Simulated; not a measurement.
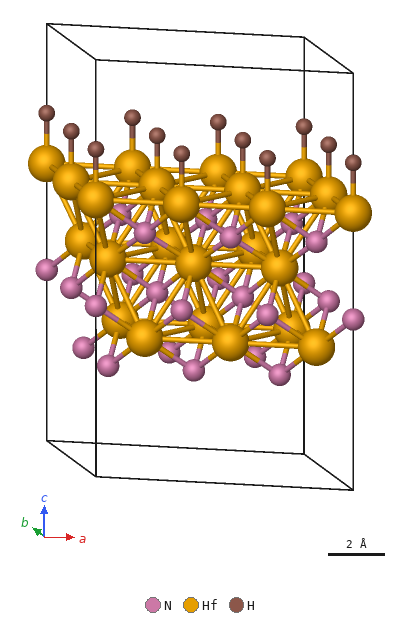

The structure as given in the input (ball-and-stick view of the 3 × 2 repeat of the cell, with the vacuum cut short, seen slightly off an axis).

**Run report: Hf3HN3, single-point calculation**

System: Hf3HN3 (slab, 7 atoms in the cell).
Method: DFT, PBEsol, plane waves, PAW, no spin polarisation.

The structure derives from an entry of the Crystallography Open Database. Figures and captions count atoms from 1; the log counts them from 0 in places.

### What the program printed
```
Engine: dft, x86_64-unknown-linux-gnu
Pseudopotentials: kind: paw
Pseudopotential: N, paw, valence charge 5, recommended cutoff 420 eV (normal), N.paw
Pseudopotential: Hf, paw, valence charge 26, recommended cutoff 420 eV (normal), Hf.paw
Pseudopotential: H, paw, valence charge 1, recommended cutoff 420 eV (normal), H.paw
Functional definition: PBEsol
  exchange = pbesol_x
  correlation = pbesol_c
Crystal: 7 atoms, lattice volume = 223.729 Å³
Basis set: ecut = 420 eV, 4405 PW (Γ), exchange–correlation on 96×96×720 points (64 copies of the dense FFT grid, shifted against one another)
Bands: 57, of which v1, the nominal top of the filled ones, is band 47 counted from 1 (46 counted from 0)
Symmetry: 6 space group operations
Space group: P3m1 (ITA 156), of the structure as read, at distance tolerance 6.1e-5 Å
k-points: 12 of 81 (time reversal used)
Non-local potential: N, projectors of the file, l = 0: 2, l = 1: 2, l = 2: 1
Non-local potential: Hf, projectors of the file, l = 0: 3, l = 1: 2, l = 2: 2, l = 3: 3
Non-local potential: H, projectors of the file, l = 0: 2, l = 1: 1
PAW form: soft (Blöchl's): semilocal exchange-correlation on the pseudo side does not see the compensation charge
PAW frozen core: N, regenerated for the run's functional, and the local potential with it (the file was generated under x = pbe(κ = 0.804, μ = 0.2195149727645171), c = pbe(β = 0.06672455060314922))
PAW frozen core: Hf, regenerated for the run's functional, and the local potential with it (the file was generated under x = pbe(κ = 0.804, μ = 0.2195149727645171), c = pbe(β = 0.06672455060314922))
PAW one-centre angular grid: N, 110 points (default); XC on 64 Gauss nodes
PAW one-centre angular grid: Hf, 590 points (default); XC on 64 Gauss nodes
PAW one-centre angular grid: H, 110 points (default); XC on 64 Gauss nodes
Initial density: superposition of atomic densities (neutral atoms: chi_scale 0, normalization atom), corrected by the library's trained network
Initial wavefunctions: pseudopotential atomic-orbital guess
Functional: x = pbesol(κ = 0.804, μ = 0.12345679012345678), c = pbesol(β = 0.046)
SCF iter   1: F=—  HF=-47951.006291 eV  |F-HF|=—  |Δ(HF+E_count)|=         —  Δρ=9.10e-3  dr2=1.83e0  ethr=1.77e-3  p=0.087 e·Å  D=7.04e-2 V/Å  ΔV_dip=-1.79 eV  dr2_dipole=5.98e-1  V_vac-E_F(+/−)=6.57/8.36 eV  ⟨swp⟩=6.8  Hψ=2792  notcnv=0  defer=13
efield: sawtooth ramp at fractional position 0.9776 (placed from the atoms, in the widest stretch of the axis that holds none; the zero of the levels goes with the place), width 0.0400; the density the first Hamiltonian is built on has a dipole p = 0.087 e·Å; the dipole correction subtracts the counter field D = 7.04e-2 V/Å, which shifts the + side's vacuum level by -1.79 eV against the − side's; the planar-averaged density in the ramp window peaks in size at 2.7e-5 e/Å³
preconditioner: auto → LDOS  [insulator: Δε(μ)=0.196 eV  Ē_g=17.224 eV  σ=0.100 eV  W_gap=0.83  n_scr=48 (ndim 8)  ℏωp=23.3 eV  f_vac=0.604  D(μ)=1.07/eV (n_scr^D=6)  ε∞_Penn≈2.8  β→1.0]
SCF iter   2: F=—  HF=-47951.364658 eV  |F-HF|=—  |Δ(HF+E_count)|=   3.58e-1  Δρ=3.79e-2  dr2=6.01e1  ethr=1.77e-3  p=0.109 e·Å  D=8.84e-2 V/Å  ΔV_dip=-2.25 eV  dr2_dipole=2.35e1  V_vac-E_F(+/−)=6.45/8.70 eV  ⟨swp⟩=2.6  Hψ=986  notcnv=0  defer=37  recentre
SCF iter   3: F=—  HF=-47950.979542 eV  |F-HF|=—  |Δ(HF+E_count)|=   3.85e-1  Δρ=6.79e-3  dr2=1.32e0  ethr=1.77e-3  p=0.083 e·Å  D=6.73e-2 V/Å  ΔV_dip=-1.72 eV  dr2_dipole=4.55e-1  V_vac-E_F(+/−)=6.65/8.37 eV  ⟨swp⟩=2.2  Hψ=923  notcnv=0  defer=22
SCF iter   4: F=—  HF=-47950.949297 eV  |F-HF|=—  |Δ(HF+E_count)|=   3.02e-2  Δρ=2.83e-3  dr2=2.55e-1  ethr=1.40e-3  p=0.074 e·Å  D=6.02e-2 V/Å  ΔV_dip=-1.54 eV  dr2_dipole=9.63e-2  V_vac-E_F(+/−)=6.80/8.33 eV  ⟨swp⟩=1.2  Hψ=731  notcnv=0  defer=28
SCF iter   5: F=—  HF=-47950.944202 eV  |F-HF|=—  |Δ(HF+E_count)|=   5.10e-3  Δρ=6.18e-4  dr2=3.88e-3  ethr=2.71e-4  p=0.076 e·Å  D=6.13e-2 V/Å  ΔV_dip=-1.56 eV  dr2_dipole=9.06e-4  V_vac-E_F(+/−)=6.79/8.35 eV  ⟨swp⟩=1.0  Hψ=693  notcnv=0  defer=35
SCF iter   6: F=—  HF=-47950.944662 eV  |F-HF|=—  |Δ(HF+E_count)|=   4.61e-4  Δρ=8.34e-4  dr2=1.52e-3  ethr=4.13e-6  p=0.078 e·Å  D=6.35e-2 V/Å  ΔV_dip=-1.62 eV  dr2_dipole=5.18e-5  V_vac-E_F(+/−)=6.75/8.37 eV  ⟨swp⟩=2.8  Hψ=1206  notcnv=0  defer=40
SCF iter   7: F=—  HF=-47950.944400 eV  |F-HF|=—  |Δ(HF+E_count)|=   2.62e-4  Δρ=3.02e-4  dr2=2.11e-4  ethr=1.62e-6  p=0.078 e·Å  D=6.29e-2 V/Å  ΔV_dip=-1.60 eV  dr2_dipole=2.04e-7  V_vac-E_F(+/−)=6.76/8.36 eV  ⟨swp⟩=2.3  Hψ=1060  notcnv=0  defer=40
SCF iter   8: F=—  HF=-47950.944373 eV  |F-HF|=—  |Δ(HF+E_count)|=   2.79e-5  Δρ=8.12e-5  dr2=2.36e-5  ethr=2.25e-7  p=0.078 e·Å  D=6.28e-2 V/Å  ΔV_dip=-1.60 eV  dr2_dipole=4.68e-6  V_vac-E_F(+/−)=6.76/8.36 eV  ⟨swp⟩=2.2  Hψ=1101  notcnv=0  defer=40
SCF iter   9: F=—  HF=-47950.944205 eV  |F-HF|=—  |Δ(HF+E_count)|=   1.68e-4  Δρ=4.48e-5  dr2=3.47e-5  ethr=2.51e-8  p=0.078 e·Å  D=6.28e-2 V/Å  ΔV_dip=-1.60 eV  dr2_dipole=1.37e-5  V_vac-E_F(+/−)=6.76/8.36 eV  ⟨swp⟩=2.9  Hψ=1493  notcnv=0  defer=40
SCF iter  10: F=—  HF=-47950.944204 eV  |F-HF|=—  |Δ(HF+E_count)|=   9.84e-7  Δρ=2.25e-5  dr2=1.09e-5  ethr=2.51e-8  p=0.078 e·Å  D=6.29e-2 V/Å  ΔV_dip=-1.60 eV  dr2_dipole=4.35e-6  V_vac-E_F(+/−)=6.76/8.36 eV  ⟨swp⟩=1.4  Hψ=768  notcnv=0  defer=40
SCF iter  11: F=—  HF=-47950.944204 eV  |F-HF|=—  |Δ(HF+E_count)|=   3.48e-7  Δρ=5.63e-6  dr2=1.06e-7  ethr=1.16e-8  p=0.078 e·Å  D=6.29e-2 V/Å  ΔV_dip=-1.60 eV  dr2_dipole=2.32e-9  V_vac-E_F(+/−)=6.76/8.36 eV  ⟨swp⟩=1.1  Hψ=645  notcnv=0  defer=40
SCF iter  12: F=-47950.944204 eV  HF=-47950.944204 eV  |F-HF|=2.01e-8  |Δ(HF+E_count)|=   1.89e-7  Δρ=2.97e-6  dr2=5.63e-8  ethr=1.06e-10  p=0.078 e·Å  D=6.29e-2 V/Å  ΔV_dip=-1.60 eV  dr2_dipole=1.54e-8  V_vac-E_F(+/−)=6.76/8.36 eV  ⟨swp⟩=15.7  Hψ=3761  notcnv=0
SCF 1 converged in 12 iterations: F = -47950.944204 eV  dr2 = 5.63e-8
  greatest PAW one-centre occupation: 0.998 electrons in one spin orbital (limit 2), on the Hf atom at site 5 (counted from 0), in its partial waves of l = 3
```

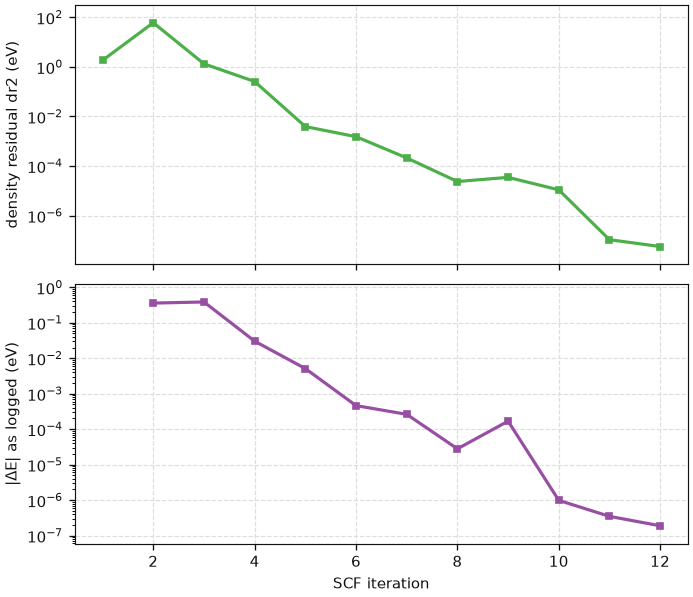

Convergence of the self-consistent field: density residual dr2 and size of the energy change against the SCF iteration. The residual comes down, with one marked jump up, by a factor of about 30, at step 2.

```
SCF converged after 12 iterations
Free energy (F): -47950.944204 eV
Harris-Foulkes:  -47950.944204 eV  (|F-HF|=2.01e-8)
Internal energy: -47950.916383 eV  (E = F + TS)
E sigma→0 (E₀):  -47950.930294 eV
Entropy (-TS):   -0.027821 eV (-3.974 meV/atom)
Fermi energy:    2.012744 eV
Dipole field:    D = 0.063024 V/Å  (p = 0.077923 e·Å, saw-weighted, corrected)
Work function:   Φ+ = 6.7571 eV   Φ− = 8.3640 eV
Levels:          The Fermi level and band energies are counted from a zero that moves with the ramp; work functions are not
--- Per-component energies (eV) ---
  E_band       = -1383.143497
  E_kinetic    = 1671.808247
  E_local      = -200965.163676  (includes V_loc(G=0)·N_el)
  E_nonlocal   = -3575.624913
  E_hartree    = 99159.201320
  E_xc         = -1080.102699
  E_vxc        = -1037.061689  (∫ρ·V_xc dr)
  E_paw        = -20788.679565  (= ΣΔE_a)
  E_vpaw       = 4201.908912  (= ΣTr[D̂ρ^β])
  E_aug_tail   = -0.000828  (compensation charges beyond the density's cutoff)
  E_efield     = 0.002455  (sawtooth field / dipole correction)
  E_vefield    = 2.566311  (∫n·V_field dr)
  E_ewald      = 77623.805704
  E_core_change = 3.837571  (= ΣΔE_core)
  E_smearing   = -0.027821  (= −TS)
  E_closure    = 0.000000  (closes the sum)
  Σ components = -47950.944204   (vs F -47950.944204, Δ=0.00e0)
--- Forces (eV/Å), atoms counted from 1 ---
  atom   1  N     -0.00000000     0.00000000     4.96858695
  atom   2  Hf    -0.00000000     0.00000000    -6.58133289
  atom   3  N      0.00000000     0.00000000     1.62897344
  atom   4  Hf     0.00000000    -0.00000000    -0.02276168
  atom   5  N      0.00000000     0.00000000     0.00174140
  atom   6  Hf    -0.00000000     0.00000000     0.00442001
  atom   7  H      0.00000000    -0.00000000     0.00037400
  max |Σ_I F_I| component: 1.22e-6 eV/Å
--- Band table (eV; the first three rows and the last of 12) ---
  k-point 0: bands = ["-60.3665", "-60.0191", "-58.9416", "-29.4410", "-28.8403", "-28.8403", "-28.6403", "-28.4990", "-28.4990", "-27.7837", "-27.3766", "-27.3766", "-14.5085", "-13.1237", "-10.3047", "-10.2944", "-10.2944", "-10.2765", "-10.2388", "-10.2388", "-10.2046", "-10.0268", "-9.9822", "-9.9822", "-9.9402", "-9.9366", "-9.8978", "-9.8978", "-9.8707", "-8.8826", "-8.8743", "-8.8743", "-8.8321", "-8.8321", "-8.7913", "-8.7290", "-5.6081", "-3.2863", "-3.2863", "-3.0426", "-1.6008", "-1.6008", "-1.2175", "0.6443", "1.8220", "1.9412", "1.9412", "2.8017", "2.8017", "3.3319", "4.4092", "4.4092", "5.0790", "5.4436", "5.4436", "6.0137", "6.1719"]
  k-point 1: bands = ["-60.3614", "-60.0144", "-58.9366", "-29.4152", "-28.9454", "-28.8610", "-28.6236", "-28.5755", "-28.5156", "-27.7674", "-27.4660", "-27.3954", "-14.3293", "-13.1146", "-10.2974", "-10.2890", "-10.2869", "-10.2647", "-10.2448", "-10.2399", "-10.2137", "-10.0159", "-9.9815", "-9.9788", "-9.9444", "-9.9189", "-9.9024", "-9.8988", "-9.8632", "-8.8790", "-8.8699", "-8.8696", "-8.8382", "-8.8331", "-8.7999", "-8.7258", "-5.3624", "-3.7565", "-3.2080", "-2.5690", "-2.1841", "-1.6889", "-1.0146", "0.6593", "1.1243", "1.8945", "1.9951", "2.4905", "3.0488", "3.6940", "4.2456", "4.7962", "5.3573", "5.4118", "5.4996", "6.1555", "6.5022"]
  k-point 2: bands = ["-60.3483", "-60.0026", "-58.9241", "-29.3550", "-29.1820", "-28.9131", "-28.7608", "-28.5999", "-28.5575", "-27.7302", "-27.6819", "-27.4426", "-13.9192", "-13.1026", "-10.2803", "-10.2755", "-10.2705", "-10.2580", "-10.2446", "-10.2411", "-10.2328", "-9.9995", "-9.9730", "-9.9719", "-9.9617", "-9.9130", "-9.9009", "-9.8945", "-9.7711", "-8.8687", "-8.8580", "-8.8564", "-8.8493", "-8.8370", "-8.8186", "-8.7201", "-4.8124", "-4.1494", "-3.1172", "-3.0950", "-2.3355", "-1.8629", "-0.6146", "0.1506", "0.8448", "1.6162", "1.8664", "2.1855", "3.5182", "3.9079", "4.4817", "5.1662", "5.5852", "6.1694", "6.3187", "6.4888", "7.0060"]
  k-point 11: bands = ["-60.3168", "-59.9741", "-58.8939", "-29.4033", "-29.3769", "-29.2009", "-28.9613", "-28.8583", "-28.5677", "-27.8848", "-27.8636", "-27.6315", "-13.3577", "-12.8399", "-10.2893", "-10.2662", "-10.2635", "-10.2428", "-10.2339", "-10.2085", "-10.2082", "-10.0112", "-9.9614", "-9.9601", "-9.9413", "-9.9245", "-9.8939", "-9.8860", "-9.3933", "-8.8725", "-8.8630", "-8.8564", "-8.8428", "-8.8188", "-8.7985", "-8.6224", "-4.5885", "-4.2513", "-3.8219", "-3.1613", "-2.9318", "-2.6662", "0.0139", "1.1147", "1.3909", "1.4000", "1.7767", "2.2815", "3.9428", "4.2206", "4.4251", "5.7654", "6.7671", "7.1845", "7.2576", "7.7899", "8.0564"]
```

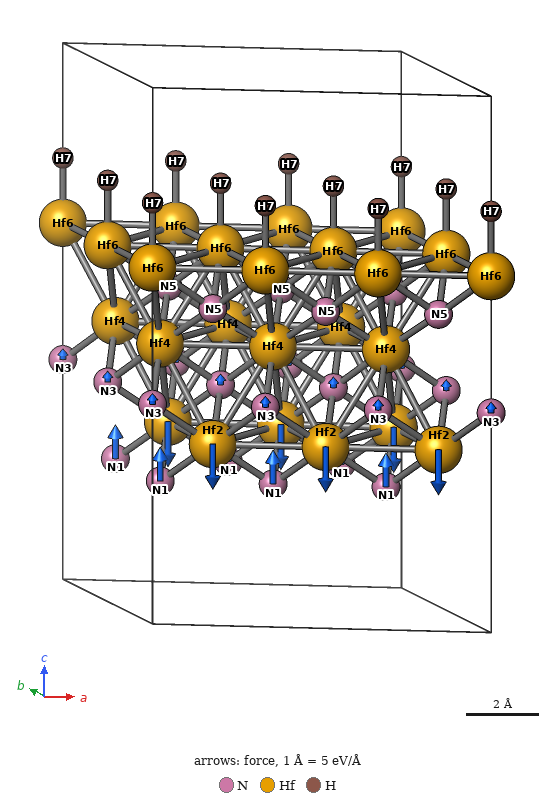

Forces on the atoms as blue arrows (ball-and-stick view of the 3 × 2 repeat of the cell, with the vacuum cut short, seen slightly off an axis; atoms are numbered from 1 in the order of the input); the smallest are left out. The largest act on Hf2 (6.58 eV/Å); N1 (4.97 eV/Å). The geometry is not a stationary point of this energy.

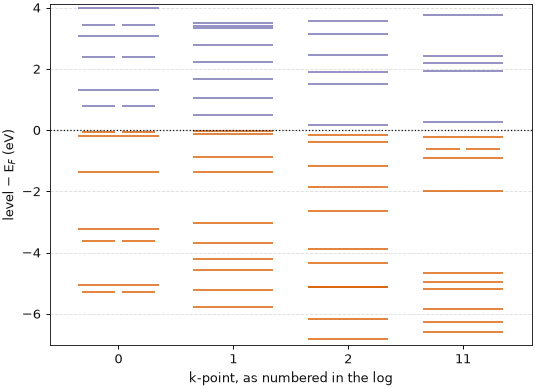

Kohn–Sham levels near the Fermi level (dotted) at the few k-points that the log prints; levels within 0.02 eV of each other stand side by side. Among these points the highest filled and lowest empty levels are 0.19 eV apart; the gap on the full mesh, 0.04 eV, has an edge at a point that isn't printed.

This output came from the following input.

### The input
```yaml
crystal:
  lattice:
    - [3.1830776025, 0.0, 0.0]
    - [-1.5915388013, 2.756626066, 0.0]
    - [0.0, 0.0, 25.4974299482]
  atoms:
    - { symbol: "N", position: [0.3333333333, 0.6666666667, 0.3333669321] }
    - { symbol: Hf, position: [0.6666666667, 0.3333333333, 0.3843323037] }
    - { symbol: "N", position: [0.0, 0.0, 0.4352976751] }
    - { symbol: Hf, position: [0.3333333333, 0.6666666667, 0.487968011] }
    - { symbol: "N", position: [0.6666666667, 0.3333333333, 0.5366639123] }
    - { symbol: Hf, position: [0.0, 0.0, 0.5890708274] }
    - { symbol: H, position: [0.0, 0.0, 0.6619132016] }
basis:
  ecutwfc: 420
  xc_grid: 4
kpoints:
  mp_grid: { grid: [9, 9, 1] }
hamiltonian:
  xc: pbesol
scf:
  occupations: { method: gaussian, width: 0.1 }
output:
  forces: true
  eigenvalues: true
efield:
  axis: 3
  dipole_correction: true
  ramp_width: 0.04
```

Run as:
```bash
dft run input.yaml --threads 1 --pin off --max-ram 2560MiB --backend cpu --events-out ev --progress --plain --runs-dir out
```

### Key numbers

- outcome: converged
- electrons treated: 94
- free energy: −47950.9442 eV
- Fermi energy: 2.013 eV
- gap on the k-point mesh: 0.04 eV
- largest force (length of the vector): 6.581 eV/Å
- hardware: 1 thread of Intel Xeon @ 2.70GHz, 189 GiB of memory available, shared host
- wall time: 19 s
- peak memory: 0.7 GiB

### Notes

Settings chosen away from the usual ones: basis.xc_grid set to 4. Spin–orbit coupling is left out, which matters for Hf.
